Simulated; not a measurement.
# SiC: projected density of states

Moissanite 3C (SiC) (space group F4̄3m, No. 216); a = 4.358 Å. Calculated with the PBEsol functional (a plane-wave cutoff of 420 eV and 16 × 16 × 16 k-points); the density of states was taken on 26 × 26 × 26 k-points. Zero is the top of the valence band.

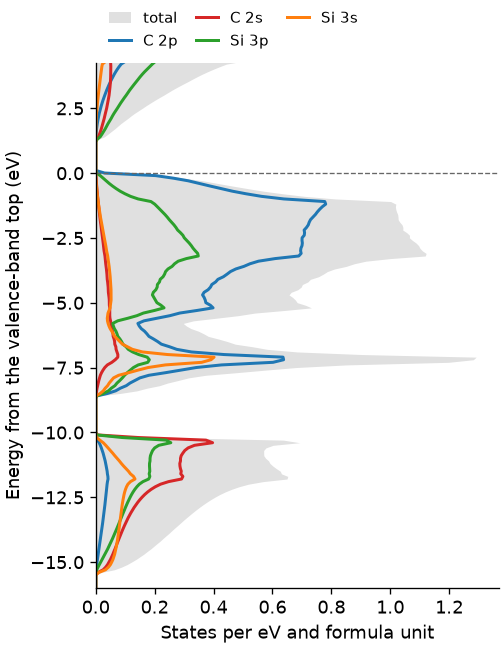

At the top of the valence band, within 1 eV of its edge, the states are mainly C 2p (82 %) with Si 3p (14 %). Above the gap of 1.2 eV, the first 1.5 eV of empty states are a mix of Si 3p (48 %) and C 2s (25 %). The filled states in the plot form two groups, 1.5 eV from each other: 6 electrons per formula unit between −8.6 and 0.0 eV (C 2p leads) and 2 electrons per formula unit between −15.4 and −10.1 eV (C 2s leads).

PBEsol as a rule gives too small a gap.

Cost of the run (SCF, bands and DOS, PBEsol, SiC, 2 atoms, k-mesh 16×16×16, cutoff 420 eV, dense mesh 26×26×26): 7.9 s of wall time on 2 threads of Arm Neoverse V1, shared host.
